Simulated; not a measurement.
# Single-point calculation, with input and output: Al

Al (defect cell, 17 atoms in the cell), computed with DFT, PBE, plane waves, PAW, no spin polarisation.

The structure derives from a Materials Project entry. Figures and captions count atoms from 1; the log counts them from 0 in places.

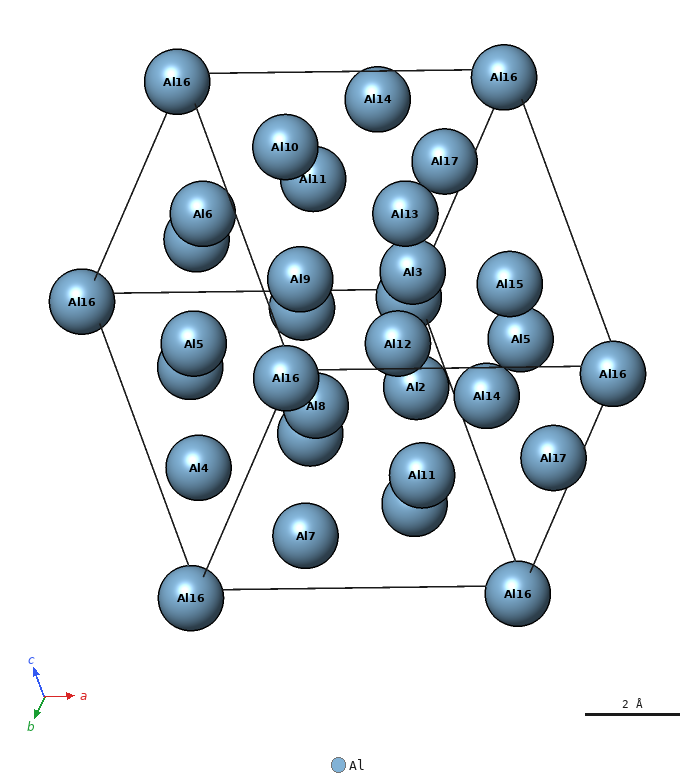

*The structure as given in the input (spheres-only view of the cell of the calculation, seen at an oblique angle; atoms are numbered from 1 in the order of the input).*

The input:
```yaml
crystal:
  lattice:
    - [4.0416208963, -4.0416208963, 4.0416208963]
    - [-4.0416208963, -4.0416208963, -4.0416208963]
    - [4.0416208963, 4.0416208963, -4.0416208963]
  atoms:
    - { symbol: Al, position: [0.4821018599, 0.7168805342, 0.7357513777] }
    - { symbol: Al, position: [0.7679024642, 0.7674302553, 0.5010875827] }
    - { symbol: Al, position: [0.7660175862, 0.5428366954, 0.7237771224] }
    - { symbol: Al, position: [0.0433289574, 0.8202656623, 0.2782738793] }
    - { symbol: Al, position: [-0.0090663203, 0.4906266661, 0.4535653888] }
    - { symbol: Al, position: [0.0433180999, 0.2656146957, 0.7236580003] }
    - { symbol: Al, position: [0.2605507569, 0.7600036812, 0.0011004771] }
    - { symbol: Al, position: [0.3208754023, 0.5430884991, 0.2783701115] }
    - { symbol: Al, position: [0.267588221, 0.2674603362, 0.5007674165] }
    - { symbol: Al, position: [0.2173992887, -0.017925574, 0.7359945411] }
    - { symbol: Al, position: [0.5386240424, 0.4906896141, 0.0009000512] }
    - { symbol: Al, position: [0.4820948762, 0.2469422166, 0.2658303516] }
    - { symbol: Al, position: [0.538584164, 0.0383100917, 0.5485629424] }
    - { symbol: Al, position: [0.6316046399, 0.1310901362, 0.0011178526] }
    - { symbol: Al, position: [0.7471196341, -0.0182349289, 0.2660403608] }
    - { symbol: Al, position: [-0.0091026093, 0.0379277735, 0.0009339468] }
    - { symbol: Al, position: [-0.0797912943, 0.419485005, 0.001266134] }
basis:
  ecutwfc: 420
  xc_grid: 2
kpoints:
  mp_grid: { grid: [5, 5, 5], shift: [0.0, 0.0, 0.0] }
hamiltonian:
  xc: pbe
scf:
  occupations: { method: gaussian, width: 0.1 }
output:
  forces: true
  eigenvalues: true
```

Run on 4 threads of AMD EPYC (Zen 3), 189 GiB of memory available, shared host.

Launched with:
```bash
dft run input.yaml --threads 4 --pin off --max-ram 8192MiB --backend cpu --events-out ev --progress --plain --runs-dir out
```

Log:
```
Engine: dft, x86_64-unknown-linux-gnu
Pseudopotentials: kind: paw
Pseudopotential: Al, paw, valence charge 3, recommended cutoff 420 eV (normal), Al.paw
Functional definition: PBE
  parameter kappa = 0.804
  parameter beta = 0.06672455060314922
  exchange = pbe_x(kappa = kappa, mu = beta*pi^2/3)
  correlation = pbe_c(beta = beta)
Crystal: 17 atoms, lattice volume = 264.075 Å³
Basis set: ecut = 420 eV, 5233 PW (Γ), exchange–correlation on 96×96×96 points (8 copies of the dense FFT grid, shifted against one another)
Bands: 43, of which v1, the nominal top of the filled ones, is band 26 counted from 1 (25 counted from 0)
Symmetry: 1 space group operations
Space group: P1 (ITA 1), of the structure as read, at distance tolerance 6.4e-5 Å
k-points: 63 of 125 (time reversal used)
Non-local potential: Al, projectors of the file, l = 0: 2, l = 1: 2, l = 2: 1
PAW form: soft (Blöchl's): semilocal exchange-correlation on the pseudo side does not see the compensation charge
PAW one-centre angular grid: Al, 110 points (default); XC on 64 Gauss nodes
Initial density: superposition of atomic densities (neutral atoms: chi_scale 0, normalization atom), corrected by the library's trained network
Initial wavefunctions: pseudopotential atomic-orbital guess
Functional: x = pbe(κ = 0.804, μ = 0.2195149727645171), c = pbe(β = 0.06672455060314922)
SCF iter   1: F=—  HF=-9134.140854 eV  |F-HF|=—  |Δ(HF+E_count)|=         —  Δρ=1.44e-3  dr2=5.27e-3  ethr=1.77e-3  ⟨swp⟩=7.4  Hψ=14201  notcnv=0  defer=30
preconditioner: auto → Kerker (q_TF=auto, 2.074 Å⁻¹)  [metal: Δε(μ)=0.014 eV  Ē_g=7.028 eV  σ=0.100 eV  W_gap=0.08  n_scr=42 (ndim 8)  ℏωp=16.3 eV  f_vac=0.000  D(μ)=9.22/eV (n_scr^D=78)]
SCF iter   2: F=—  HF=-9134.141343 eV  |F-HF|=—  |Δ(HF+E_count)|=   4.90e-4  Δρ=8.74e-4  dr2=1.84e-3  ethr=1.03e-5  ⟨swp⟩=1.9  Hψ=3956  notcnv=0  defer=41
SCF iter   3: F=—  HF=-9134.141296 eV  |F-HF|=—  |Δ(HF+E_count)|=   4.75e-5  Δρ=7.39e-5  dr2=2.25e-5  ethr=3.60e-6  ⟨swp⟩=2.1  Hψ=3704  notcnv=0  defer=41
SCF iter   4: F=—  HF=-9134.141373 eV  |F-HF|=—  |Δ(HF+E_count)|=   7.69e-5  Δρ=2.47e-5  dr2=2.33e-6  ethr=4.41e-8  ⟨swp⟩=2.2  Hψ=3501  notcnv=0  defer=41
iter 5 did not close the SCF: its close was put off for the readings that it lacked (scf_convergence_deferred on its scf_iter line)
SCF iter   5: F=-9134.141372 eV  HF=-9134.141372 eV  |F-HF|=3.24e-8  |Δ(HF+E_count)|=   2.36e-7  Δρ=4.61e-6  dr2=7.82e-8  ethr=4.57e-9  ⟨swp⟩=2.3  Hψ=3685  notcnv=0  defer=41
SCF iter   6: F=-9134.141372 eV  HF=-9134.141372 eV  |F-HF|=4.73e-10  |Δ(HF+E_count)|=   1.39e-8  Δρ=6.33e-7  dr2=1.39e-9  ethr=1.53e-10  ⟨swp⟩=8.0  Hψ=11765  notcnv=0
SCF 1 converged in 6 iterations: F = -9134.141372 eV  dr2 = 1.39e-9
  greatest PAW one-centre occupation: 0.486 electrons in one spin orbital (limit 2), on the Al atom at site 13 (counted from 0), in its partial waves of l = 0
SCF converged after 6 iterations
Free energy (F): -9134.141372 eV
Harris-Foulkes:  -9134.141372 eV  (|F-HF|=4.73e-10)
Internal energy: -9134.095236 eV  (E = F + TS)
E sigma→0 (E₀):  -9134.118304 eV
Entropy (-TS):   -0.046137 eV (-2.714 meV/atom)
Fermi energy:    8.555136 eV
--- Per-component energies (eV) ---
  E_band       = 201.472564
  E_kinetic    = 407.728469
  E_local      = 167.364891  (includes V_loc(G=0)·N_el)
  E_nonlocal   = 183.072293
  E_hartree    = 5.798028
  E_xc         = -683.739681
  E_vxc        = -502.790667  (∫ρ·V_xc dr)
  E_paw        = -7948.470356  (= ΣΔE_a)
  E_vpaw       = -65.498430  (= ΣTr[D̂ρ^β])
  E_aug_tail   = -0.000038  (compensation charges beyond the density's cutoff)
  E_ewald      = -1265.848841
  E_smearing   = -0.046137  (= −TS)
  E_closure    = -0.000000  (closes the sum)
  Σ components = -9134.141372   (vs F -9134.141372, Δ=0.00e0)
--- Forces (eV/Å), atoms counted from 1 ---
  atom   1  Al     0.00570651     0.00056397     0.00447894
  atom   2  Al     0.00573165    -0.00362044     0.00040186
  atom   3  Al     0.00229330     0.00098790    -0.00007799
  atom   4  Al    -0.00034702    -0.00025755     0.00250585
  atom   5  Al    -0.00197212     0.00074374    -0.00020349
  atom   6  Al    -0.00064441    -0.00140689    -0.00282839
  atom   7  Al    -0.00621818    -0.00546874    -0.00038517
  atom   8  Al    -0.00354264    -0.00213872    -0.00025604
  atom   9  Al     0.00445387    -0.00243658     0.00101873
  atom  10  Al    -0.00219544     0.00241640     0.00103568
  atom  11  Al     0.00062731     0.00437263     0.00212213
  atom  12  Al     0.00576643     0.00102690    -0.00407916
  atom  13  Al     0.00011752     0.00380720    -0.00197160
  atom  14  Al    -0.00391535     0.00181532    -0.00053153
  atom  15  Al     0.00780913    -0.00108669     0.00094166
  atom  16  Al    -0.00198740    -0.00025084    -0.00007710
  atom  17  Al    -0.01168336     0.00093359    -0.00209440
  max |Σ_I F_I| component: 1.22e-6 eV/Å
--- Band table (eV; the first three rows and the last of 63) ---
  k-point 0: bands = ["-3.0151", "0.8105", "0.8472", "1.0349", "1.3664", "1.4956", "1.4957", "1.6205", "1.6207", "1.6331", "1.7724", "1.7725", "1.8959", "5.1807", "5.1808", "5.3652", "5.9253", "6.4952", "6.5946", "8.4811", "8.4812", "9.1077", "9.2645", "9.3414", "9.3417", "9.5040", "9.5385", "9.6872", "9.6876", "9.6912", "9.9285", "9.9752", "10.0916", "10.5256", "10.5263", "10.9013", "11.0187", "11.0188", "11.0275", "11.1194", "11.1196", "11.3838", "11.3960"]
  k-point 1: bands = ["-2.8358", "-0.2195", "0.4441", "0.5760", "0.8457", "0.9376", "1.5918", "1.6765", "2.3508", "2.4116", "2.6250", "2.7133", "3.4237", "4.1160", "4.2154", "5.5239", "6.1794", "7.1981", "7.3259", "7.6525", "7.7158", "7.8672", "7.9148", "8.0319", "8.6701", "8.8422", "9.3516", "9.5426", "9.6666", "9.7076", "9.7578", "10.4843", "10.5565", "10.7287", "10.9929", "11.3203", "11.3540", "11.4235", "11.7383", "12.1463", "12.1739", "12.6250", "12.8448"]
  k-point 2: bands = ["-2.3005", "-1.4178", "0.1263", "0.2438", "0.5041", "0.5977", "2.0927", "2.1901", "2.9454", "3.0217", "3.6729", "3.7465", "4.0310", "4.0650", "5.3006", "5.4520", "5.4610", "5.7350", "5.8261", "6.0438", "6.8123", "6.9702", "7.7654", "8.1567", "8.3600", "9.0788", "9.2571", "9.3995", "9.9134", "9.9191", "10.1679", "10.2123", "10.9989", "11.0463", "11.1550", "11.1676", "11.7890", "11.9362", "12.0076", "12.2359", "12.5811", "12.7955", "12.8392"]
  k-point 62: bands = ["-2.4784", "-0.7621", "-0.6717", "0.1519", "1.0563", "1.1475", "1.8776", "2.0519", "2.7607", "2.8018", "2.9208", "3.7248", "4.4273", "4.5203", "4.5810", "4.6286", "5.3772", "6.1185", "6.2699", "7.0134", "7.1171", "7.7338", "8.0189", "8.0993", "8.2102", "8.8347", "9.3634", "9.4757", "9.5471", "9.7000", "9.7904", "9.8854", "10.0958", "11.1785", "11.2296", "11.2690", "11.5380", "11.6708", "12.3549", "12.7230", "12.9033", "13.0170", "13.1484"]
```

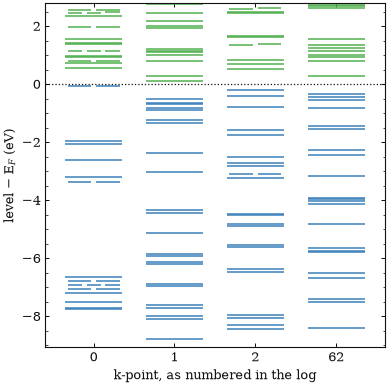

*Kohn–Sham levels near the Fermi level (dotted) at the few k-points that the log prints; levels within 0.02 eV of each other stand side by side.*

The system is metallic on the full mesh.

Results in brief:

- outcome: converged
- electrons treated: 51
- free energy: −9134.1414 eV
- Fermi energy: 8.555 eV
- gap on the k-point mesh: none (metallic)
- largest force (length of the vector): 0.012 eV/Å
- wall time: 25 s (CPU time 99 s)
- peak memory: 0.98 GiB
